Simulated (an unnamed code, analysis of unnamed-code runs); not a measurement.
# Optical absorption band of the F centre in BaF2 (r2SCAN)

Aim: the optical absorption band of the F centre in BaF2, to be set beside the measurement. Set-up: r2SCAN, 96-site cell, r2SCAN lattice, 500 eV, k: the zone centre alone. The model is a cell of 96 host atoms with 1 F taken out. The excitation energy is a difference of total energies with one electron moved up within one spin channel. A meta-GGA costs about twice a GGA and mends lattice constants and part of the gap.

**The experiment.** Vertical absorption energy: 2.03 eV, by optical absorption (quoted in “Electron-hole and exciton processes in CaF2, SrF2, and BaF2 crystals (Review)”, 2024, P.A. Rodnyi, quoting earlier work (2008)). The calculation is set beside it at the end.

Main program and level: unnamed code; plane-wave PAW DFT, r2SCAN; relaxation of all atoms of a defect supercell.

## Step 1: Starting point

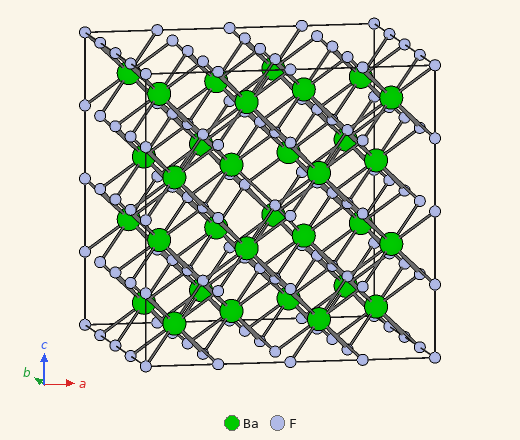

Start, viewed slightly off an axis; barium green, fluorine light blue. Bonds to atoms that aren't drawn are left out. Some periodic images of atoms are drawn too.

The cell holds 95 atoms: 32 Ba and 63 F. Cell: a = 12.389 Å, b = 12.389 Å, c = 12.389 Å, α = 90.0°, β = 90.0°, γ = 90.0°. It derives from BaF2 (space group Fm-3m). Nearest the centre at fractional (0.375, 0.375, 0.375): Ba84 at 2.68 Å, Ba15 at 2.68 Å, Ba49 at 2.68 Å, Ba26 at 2.68 Å, F53 at 3.10 Å, F30 at 3.10 Å, F19 at 3.10 Å, F6 at 3.10 Å.

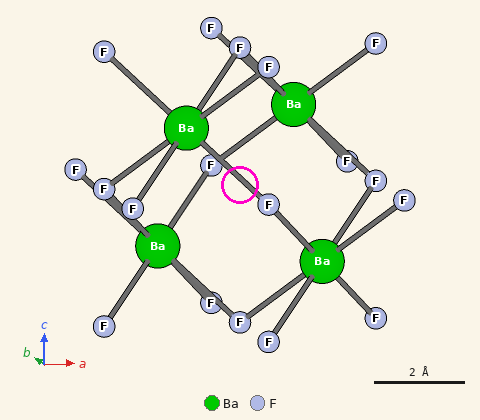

The atoms within 5 Å of the centre. A ring marks the centre wherever it is empty.

The host's primitive cell comes from a first run (plane-wave PAW DFT, r2SCAN; relaxation of the host's cell and atoms): vectors of 4.380, 4.380 and 4.380 Å. That is 19.81 Å³ an atom, 0.3 % under the diffraction cell's volume. The supercell is built on it.

## Step 2: Relaxation, charge 0

Every later number rests on the structure around the defect, so the atoms are relaxed at the host's lattice first.

File relax/input.yaml:

```yaml
relax:
  f_tol: 0.02
  max_steps: 80
  escape_saddle: false
crystal:
  lattice:
    - [12.38923603, 0.0, 0.0]
    - [0.0, 12.38923603, 0.0]
    - [0.0, 0.0, 12.38923603]
  atoms:
    - { symbol: Ba, position: [0.0, 0.0, 0.0] }
    - { symbol: Ba, position: [0.0, 0.25, 0.25] }
    - { symbol: Ba, position: [0.25, 0.0, 0.25] }
    - { symbol: Ba, position: [0.25, 0.25, 0.0] }
    - { symbol: F, position: [0.125, 0.125, 0.125] }
    - { symbol: F, position: [0.125, 0.375, 0.375] }
    - { symbol: F, position: [0.375, 0.125, 0.375] }
    - { symbol: F, position: [0.375, 0.375, 0.125] }
    - { symbol: F, position: [0.125, 0.125, 0.375] }
    - { symbol: F, position: [0.125, 0.375, 0.125] }
    - { symbol: F, position: [0.375, 0.125, 0.125] }
[... 3 atom lines left out ...]
    - { symbol: Ba, position: [0.25, 0.25, 0.5] }
    - { symbol: F, position: [0.125, 0.125, 0.625] }
[... 2 atom lines left out ...]
    - { symbol: F, position: [0.375, 0.375, 0.625] }
[... 1 atom line left out ...]
    - { symbol: F, position: [0.125, 0.375, 0.625] }
    - { symbol: F, position: [0.375, 0.125, 0.625] }
    - { symbol: F, position: [0.375, 0.375, 0.875] }
[... 2 atom lines left out ...]
    - { symbol: Ba, position: [0.25, 0.5, 0.25] }
[... 1 atom line left out ...]
    - { symbol: F, position: [0.125, 0.625, 0.125] }
[... 1 atom line left out ...]
    - { symbol: F, position: [0.375, 0.625, 0.375] }
[... 1 atom line left out ...]
    - { symbol: F, position: [0.125, 0.625, 0.375] }
[... 1 atom line left out ...]
    - { symbol: F, position: [0.375, 0.625, 0.125] }
    - { symbol: F, position: [0.375, 0.875, 0.375] }
    - { symbol: Ba, position: [0.0, 0.5, 0.5] }
[... 1 atom line left out ...]
    - { symbol: Ba, position: [0.25, 0.5, 0.75] }
    - { symbol: Ba, position: [0.25, 0.75, 0.5] }
    - { symbol: F, position: [0.125, 0.625, 0.625] }
[... 5 atom lines left out ...]
    - { symbol: F, position: [0.375, 0.625, 0.625] }
[... 2 atom lines left out ...]
    - { symbol: Ba, position: [0.5, 0.25, 0.25] }
[... 2 atom lines left out ...]
    - { symbol: F, position: [0.625, 0.125, 0.125] }
    - { symbol: F, position: [0.625, 0.375, 0.375] }
[... 2 atom lines left out ...]
    - { symbol: F, position: [0.625, 0.125, 0.375] }
    - { symbol: F, position: [0.625, 0.375, 0.125] }
[... 1 atom line left out ...]
    - { symbol: F, position: [0.875, 0.375, 0.375] }
    - { symbol: Ba, position: [0.5, 0.0, 0.5] }
    - { symbol: Ba, position: [0.5, 0.25, 0.75] }
[... 1 atom line left out ...]
    - { symbol: Ba, position: [0.75, 0.25, 0.5] }
    - { symbol: F, position: [0.625, 0.125, 0.625] }
[... 4 atom lines left out ...]
    - { symbol: F, position: [0.625, 0.375, 0.625] }
[... 2 atom lines left out ...]
    - { symbol: Ba, position: [0.5, 0.5, 0.0] }
    - { symbol: Ba, position: [0.5, 0.75, 0.25] }
    - { symbol: Ba, position: [0.75, 0.5, 0.25] }
[... 1 atom line left out ...]
    - { symbol: F, position: [0.625, 0.625, 0.125] }
[... 3 atom lines left out ...]
    - { symbol: F, position: [0.625, 0.625, 0.375] }
[... 3 atom lines left out ...]
    - { symbol: Ba, position: [0.5, 0.5, 0.5] }
[... 3 atom lines left out ...]
    - { symbol: F, position: [0.625, 0.625, 0.625] }
[... 6 atom lines left out ...]
    - { symbol: F, position: [0.875, 0.875, 0.875] }
basis:
  ecutwfc: 500
  xc_grid: 2
hamiltonian:
  xc: r2scan
kpoints:
  mp_grid: { grid: [1, 1, 1] }
magnetization:
  spin_polarized: true
  initial_magnetization: 1
  spin_locking: { lock_magnetization: hard }
scf:
  occupations: { method: fermi_dirac, width: 0.01 }
  max_iter: 120
output:
  forces: true
checkpoint:
  write: "../relax.run"
  compress: false
  write_wavefunctions: true
  write_every: 100000
```

Started as:

```bash
$ dft run input.yaml --threads 2 --pin off --max-ram 4710MiB --backend cpu --events-out ev --progress --plain --runs-dir out
```

Numbers of over 12 decimals in the logs are rounded to 6 here.

The log of the run:

```text
[... repeated set-up lines and file paths are left out, and long positions are rounded to six places ...]
Warning: This run holds its total moment fixed (magnetization.spin_locking.lock_magnetization: hard) and mixes its density by anderson or broyden (scf.mixing.algorithm, typed or taken by auto). [...]
Engine: dft, x86_64-unknown-linux-gnu
Pseudopotentials: kind: paw
Pseudopotential: Ba, paw, valence charge 10, recommended cutoff 500 eV (meta_gga), Ba.paw
Pseudopotential: F, paw, valence charge 7, recommended cutoff 500 eV (meta_gga), F.paw
Functional definition: r2SCAN
  parameter k0 = 0.174
  parameter k1 = 0.065
  parameter a1 = 4.9479
  exchange = r2scan_x(k0 = k0, k1 = k1, a1 = a1)
  correlation = r2scan_c
Crystal: 95 atoms, lattice volume = 1901.663 Å³
Basis set: ecut = 500 eV, 48489 PW (Γ), exchange–correlation on 192×192×192 points (8 copies of the dense FFT grid, shifted against one another)
Bands: 476, of which v1, the nominal top of the filled ones, is band 381 counted from 1 (380 counted from 0)
Symmetry: 24 space group operations
Space group: P-43m (ITA 215), of the structure as read, at distance tolerance 1.2e-4 Å
Magnetic group: BNS 215.70 (UNI 1572), of the structure as read, at distance tolerance 1.2e-4 Å
k-points: 1
Non-local potential: Ba, projectors of the file, l = 0: 3, l = 1: 2, l = 2: 2, l = 3: 2
Non-local potential: F, projectors of the file, l = 0: 2, l = 1: 2, l = 2: 1
PAW form: soft (Blöchl's): semilocal exchange-correlation on the pseudo side does not see the compensation charge
PAW frozen core: Ba, regenerated for the run's functional (the file was generated under x = pbe(κ = 0.804, μ = 0.219515), c = pbe(β = 0.066725))
PAW frozen core: F, regenerated for the run's functional (the file was generated under x = pbe(κ = 0.804, μ = 0.219515), c = pbe(β = 0.066725))
PAW one-centre angular grid: Ba, 302 points (default); XC on 160 Gauss nodes
PAW one-centre angular grid: F, 302 points (default); XC on 160 Gauss nodes
Initial density: superposition of atomic densities (chi_scale 0.1, normalization cell, long waves kept (reshape's long-wave potential 0.37 eV rms))
Starting moments: Σ|m| = 1 μB on 95 of 95 sites
Initial wavefunctions: pseudopotential atomic-orbital guess
Functional: x = r2scan, c = r2scan; τ floored in thin density (d = 2e-4 eV/Å³)
SCF iter   1: F=—  HF=-242158.568937 eV  |F-HF|=—  |Δ(HF+E_count)|=         —  Δρ=6.13e-2 (↑6.13e-2 ↓6.05e-2)  dr2=2.52e2  dr2_τ=6.96e-1  dr2_m=5.75e-2  M=1.000 μB ∫|m|=1.124 μB  β_m=1.20  ethr=3.10e-3  ⟨swp⟩=9.0  Hψ=5416  notcnv=0  defer=118
preconditioner: auto → Resta (q_TF=auto, 2.342 Å⁻¹)  ε∞=4.1  [insulator: Δε(μ)=2.066 eV  Ē_g=11.477 eV  σ=0.010 eV  W_gap=1.00  n_scr=436 (ndim 8)  ℏωp=20.3 eV  f_vac=0.000  D(μ)=0.00/eV (n_scr^D=0)  ε∞_Penn≈4.1]
spin=Collinear: Resta preconditioning applied to the charge; magnetization (m = ρ↑ − ρ↓) channel mixes plain (no charge-response kernel on spin).
SCF iter   2: F=—  HF=-242102.496928 eV  |F-HF|=—  |Δ(HF+E_count)|=    5.61e1  Δρ=1.96e-2 (↑1.93e-2 ↓1.96e-2)  dr2=4.90e1  dr2_τ=7.96e-1  dr2_m=2.61e-3  M=1.000 μB ∫|m|=1.312 μB  β_m=1.20  ethr=3.10e-3  ⟨swp⟩=4.0  Hψ=1814  notcnv=0  defer=183  κ⁻¹=1.0e0(r=1)
SCF iter   3: F=—  HF=-242092.267265 eV  |F-HF|=—  |Δ(HF+E_count)|=    1.02e1  Δρ=1.00e-2 (↑9.95e-3 ↓1.00e-2)  dr2=1.69e1  dr2_τ=3.12e-2  dr2_m=1.78e-3  M=1.000 μB ∫|m|=1.239 μB  β_m=1.20  ethr=3.10e-3  ⟨swp⟩=3.5  Hψ=1329  notcnv=0  defer=183  κ⁻¹=2.3e-2(r=2)
SCF iter   4: F=—  HF=-242089.683062 eV  |F-HF|=—  |Δ(HF+E_count)|=    2.58e0  Δρ=5.14e-3 (↑5.14e-3 ↓5.03e-3)  dr2=3.51e0  dr2_τ=1.68e-2  dr2_m=2.46e-3  M=1.000 μB ∫|m|=1.043 μB  β_m=1.20  ethr=2.23e-3  ⟨swp⟩=3.5  Hψ=1675  notcnv=0  defer=183  κ⁻¹=8.7e-3(r=3)
SCF iter   5: F=—  HF=-242089.160830 eV  |F-HF|=—  |Δ(HF+E_count)|=   5.22e-1  Δρ=2.64e-3 (↑2.61e-3 ↓2.64e-3)  dr2=4.77e-1  dr2_τ=7.26e-3  dr2_m=4.19e-4  M=1.000 μB ∫|m|=1.030 μB  β_m=1.20  ethr=4.61e-4  ⟨swp⟩=4.5  Hψ=2090  notcnv=0  defer=183  κ⁻¹=3.1e-4(r=4)
SCF iter   6: F=—  HF=-242089.430365 eV  |F-HF|=—  |Δ(HF+E_count)|=   2.70e-1  Δρ=1.20e-3 (↑1.20e-3 ↓1.05e-3)  dr2=9.22e-2  dr2_τ=1.14e-3  dr2_m=2.04e-3  M=1.000 μB ∫|m|=1.046 μB  β_m=1.20  ethr=6.27e-5  ⟨swp⟩=4.5  Hψ=1524  notcnv=0  defer=182  κ⁻¹=1.6e-4(r=5)
SCF iter   7: F=—  HF=-242089.489816 eV  |F-HF|=—  |Δ(HF+E_count)|=   5.95e-2  Δρ=4.62e-4 (↑4.62e-4 ↓4.50e-4)  dr2=1.08e-2  dr2_τ=4.74e-4  dr2_m=1.21e-4  M=1.000 μB ∫|m|=1.026 μB  β_m=1.20  ethr=1.21e-5  ⟨swp⟩=4.0  Hψ=1425  notcnv=0  defer=182  κ⁻¹=4.9e-5(r=6)
SCF iter   8: F=—  HF=-242089.497801 eV  |F-HF|=—  |Δ(HF+E_count)|=   7.98e-3  Δρ=3.26e-4 (↑3.26e-4 ↓3.18e-4)  dr2=4.87e-3  dr2_τ=1.91e-4  dr2_m=1.55e-5  M=1.000 μB ∫|m|=1.028 μB  β_m=1.20  ethr=1.41e-6  ⟨swp⟩=3.5  Hψ=1257  notcnv=0  defer=182  κ⁻¹=7.7e-6(r=7)
SCF iter   9: F=—  HF=-242089.506022 eV  |F-HF|=—  |Δ(HF+E_count)|=   8.22e-3  Δρ=6.82e-5 (↑6.64e-5 ↓6.82e-5)  dr2=2.11e-4  dr2_τ=7.00e-6  dr2_m=2.39e-6  M=1.000 μB ∫|m|=1.024 μB  β_m=1.20  ethr=6.40e-7  ⟨swp⟩=3.0  Hψ=1730  notcnv=0  defer=182  κ⁻¹=8.2e-7(r=8)
[...]
SCF 1 converged in 12 iterations: F = -242089.506602 eV  dr2 = 1.45e-6
  greatest PAW one-centre occupation: 0.950 electrons in one spin orbital (limit 2), on the Ba atom at site 25 (counted from 0), in its partial waves of l = 0
relax step   1: F+E_penalty+E_count = -242089.50660194 eV  Δ(F+E_penalty+E_count) = +0.000e0 eV  max|allowed force component| = 1.371e-1 eV/Å  Δτ_max = 0.0000 Å  (12 SCF iters, dr2 threshold 1.00e-5 eV, accepted)
[...]
relax step   2: F+E_penalty+E_count = -242089.22668428 eV  Δ(F+E_penalty+E_count) = +2.799e-1 eV  max|allowed force component| = 4.997e-1 eV/Å  Δτ_max = 0.1941 Å  (12 SCF iters, dr2 threshold 1.17e-6 eV, rejected (line search))
[...]
relax step   3: F+E_penalty+E_count = -242089.52555617 eV  Δ(F+E_penalty+E_count) = -1.895e-2 eV  max|allowed force component| = 1.592e-2 eV/Å  Δτ_max = 0.0430 Å  (12 SCF iters, accepted)
NSCF: frozen V_eff on 1 k-points
the band table was solved once a step of the walk had ended and its energy, with any forces and stress, was formed, with the checks that follow a solve (3907 applications of the Hamiltonian). They found nothing against the state; [...]
iter 1 solved again at ethr=3.07e-12 eV; its pass at ethr=3.10e-3 eV (dr2=2.34e-8 eV) is discarded
SCF iter   1: F=—  HF=-242089.525556 eV  |F-HF|=—  |Δ(HF+E_count)|=         —  Δρ=7.67e-7 (↑7.67e-7 ↓7.58e-7)  dr2=2.33e-8  dr2_τ=4.85e-10  dr2_m=4.31e-10  M=1.000 μB ∫|m|=1.024 μB  β_m=1.20  ethr=3.07e-12  ⟨swp⟩=2.0  Hψ=3386  notcnv=0
SCF iter   2: F=-242089.525556 eV  HF=-242089.525556 eV  |F-HF|=3.61e-9  |Δ(HF+E_count)|=   1.03e-7  Δρ=5.38e-7 (↑5.34e-7 ↓5.38e-7)  dr2=1.35e-8  dr2_τ=2.42e-10  dr2_m=3.93e-11  M=1.000 μB ∫|m|=1.024 μB  ethr=3.07e-12  ⟨swp⟩=3.0  Hψ=1998  notcnv=0
SCF 4 converged in 2 iterations: F = -242089.525556 eV  dr2 = 1.35e-8
NSCF: frozen V_eff on 1 k-points
the band table was solved once a step of the walk had ended and its energy, with any forces and stress, was formed, with the checks that follow a solve (2682 applications of the Hamiltonian). They found nothing against the state; [...]
SCF converged after 2 iterations
Stability not checked: this state was not tested for a lower state beside it, because the mixer in use, unlike msr1, does not test its closes by its own steps (another_mixer; see scf.mixing.algorithm and scf.lower_state_search)
Magnetization: 1.0000 μB (381.0000 up, 380.0000 down)
Absolute magnetization: 1.0258 μB (∫|ρ↑−ρ↓|, with the PAW one-centre terms)
Spin contamination: 0.0006 ħ² per cell (⟨S²⟩ above its minimum at these occupations)
Per-site moments (μB) at R_I (Å): [(3.711378540050819e-5, 1.105918), (0.00023944, 1.106150), (0.00023944, 1.106150), [... 92 left out ...]
Free energy (F): -242089.525556 eV
Harris-Foulkes:  -242089.525556 eV  (|F-HF|=3.61e-9)
Internal energy: -242089.525556 eV  (E = F + TS)
E sigma→0 (E₀):  -242089.525556 eV
Fermi energy:    9.143650 (↑ 9.343717, ↓ 6.181130) eV
--- Per-component energies (eV) ---
  E_band       = -3821.882815
  E_kinetic    = 18577.921568
  E_local      = -49576.571484  (includes V_loc(G=0)·N_el)
  E_nonlocal   = 6359.656427
  E_hartree    = 18838.940022
  E_xc         = -10095.231781
  E_vxc        = -12156.004877  (∫ρ·V_xc dr)
  E_paw        = -180829.828331  (= ΣΔE_a)
  E_vpaw       = -5486.187777  (= ΣTr[D̂ρ^β])
  E_aug_tail   = 0.065637  (compensation charges beyond the density's cutoff)
  E_vtau       = 781.358604  (kinetic-family band-sum trace: ∫τ·v_τ [+ j·A + Jᵃ·Aᵃ] dr)
  E_ewald      = -45364.753256
  E_core_change = 0.275643  (= ΣΔE_core)
  E_smearing   = -0.000000  (= −TS)
  E_closure    = -0.000000  (closes the sum)
  Σ components = -242089.525556   (vs F -242089.525556, Δ=0.00e0)
--- Forces (eV/Å), atoms counted from 1 ---
  atom   1  Ba     0.00184548     0.00184548     0.00184548
  atom   2  Ba     0.00041388     0.00501542     0.00501542
  [... 3 atoms left out ...]
  atom   6  F     -0.01591784    -0.00000000     0.00000000
  atom   7  F      0.00000000    -0.01591784    -0.00000000
  atom   8  F      0.00000000    -0.00000000    -0.01591784
  [... 6 atoms left out ...]
  atom  15  Ba     0.01125018     0.01125018    -0.01125018
  [... 3 atoms left out ...]
  atom  19  F      0.00000000    -0.00000000     0.01591784
  [... 6 atoms left out ...]
  atom  26  Ba     0.01125018    -0.01125018     0.01125018
  [... 3 atoms left out ...]
  atom  30  F      0.00000000     0.01591784    -0.00000000
  [... 18 atoms left out ...]
  atom  49  Ba    -0.01125018     0.01125018     0.01125018
  [... 3 atoms left out ...]
  atom  53  F      0.01591784    -0.00000000     0.00000000
  [... 30 atoms left out ...]
  atom  84  Ba    -0.01125018    -0.01125018    -0.01125018
  [... 11 atoms left out ...]
  max |Σ_I F_I| component: 9.54e-18 eV/Å
--- Band table (eV) ---
  k-point 0 ↑: bands = ["-20.9335", "-20.7676", "-20.7676", "-20.7676", [... 468 left out ...] "13.3661", "13.3661", "13.3661", "13.3851"]
  k-point 0 ↓: bands = ["-20.9294", "-20.7596", "-20.7596", "-20.7596", [... 468 left out ...] "13.3832", "13.3832", "13.3832", "13.3861"]
--- Relaxed structure (3 steps of the walk, 2 accepted, 0 SCFs on fresh bases) ---
  F+E_penalty+E_count = -242089.52555617 eV   max|allowed force component| = 1.592e-2 eV/Å
  atoms:
    - { symbol: Ba, position: [-4.724659750062036e-6, -4.724659750062024e-6, -4.724659750062028e-6] }
    - { symbol: Ba, position: [0.000186, 0.250009, 0.250009] }
    [... 3 atoms left out ...]
    - { symbol: F, position: [0.125508, 0.375, 0.375] }
    - { symbol: F, position: [0.375, 0.125508, 0.375] }
    - { symbol: F, position: [0.375, 0.375, 0.125508] }
    [... 6 atoms left out ...]
    - { symbol: Ba, position: [0.247996, 0.247996, 0.502004] }
    [... 3 atoms left out ...]
    - { symbol: F, position: [0.375, 0.375, 0.624492] }
    [... 6 atoms left out ...]
    - { symbol: Ba, position: [0.247996, 0.502004, 0.247996] }
    [... 3 atoms left out ...]
    - { symbol: F, position: [0.375, 0.624492, 0.375] }
    [... 18 atoms left out ...]
    - { symbol: Ba, position: [0.502004, 0.247996, 0.247996] }
    [... 3 atoms left out ...]
    - { symbol: F, position: [0.624492, 0.375, 0.375] }
    [... 30 atoms left out ...]
    - { symbol: Ba, position: [0.502004, 0.502004, 0.502004] }
    [... 11 atoms left out ...]
```

Elapsed: 6.3 min, on 2 threads of AMD EPYC 9R14 (Zen 4), shared host; peak memory 4.3 GiB.

Step by step:

| step | energy less that of the first step (eV) | largest force component (eV/Å) |
| --- | --- | --- |
| 1 | 0.0000 | 0.1371 |
| 2 | 0.2799 | 0.4998 |
| 3 | -0.0190 | 0.0159 |

Relaxation step 2 was tried and not accepted.

The run keeps the 24 symmetry operations that it works with, so distortions that break them were not tested.

The atoms that moved most (Å):

| atom | dx | dy | dz | length |
| --- | --- | --- | --- | --- |
| Ba84 | 0.025 | 0.025 | 0.025 | 0.043 |
| Ba15 | -0.025 | -0.025 | 0.025 | 0.043 |
| Ba49 | 0.025 | -0.025 | -0.025 | 0.043 |
| Ba26 | -0.025 | 0.025 | -0.025 | 0.043 |
| F52 | 0.015 | -0.015 | -0.015 | 0.025 |
| F16 | -0.015 | -0.015 | 0.015 | 0.025 |
| F28 | -0.015 | 0.015 | -0.015 | 0.025 |
| F88 | 0.015 | 0.015 | 0.015 | 0.025 |

The atoms nearest to the centre after the run:

| atom | distance (Å) |
| --- | --- |
| Ba15 | 2.725 |
| Ba26 | 2.725 |
| Ba49 | 2.725 |
| Ba84 | 2.725 |
| F53 | 3.091 |
| F30 | 3.091 |
| F19 | 3.091 |
| F6 | 3.091 |
| F8 | 3.091 |
| F7 | 3.091 |

This step gave:

* free energy: -242089.5256 eV
* total moment: 1 μB
* integral of the absolute spin density: 1.026 μB
* spin contamination: 5.62e-4

First to last step the energy falls by 0.019 eV; the largest move, 0.043 Å, is that of Ba84 and 3 other atoms alike.

(Part 1 of 2 ends here.)

[Logs are printed without paths, hosts, clocks, repeated set-up lines and the standing remarks that a program may print on its own settings, such as how far it seeks lower states.]

[Hosts, paths, dates, database ids (printed as entryN), source tags and the programs' standing remarks are cut or masked in the printed files.]

[For some hosts the program warned that the k-mesh of the response run may be too coarse for force constants and the static dielectric constant; such warnings are not shown here.]
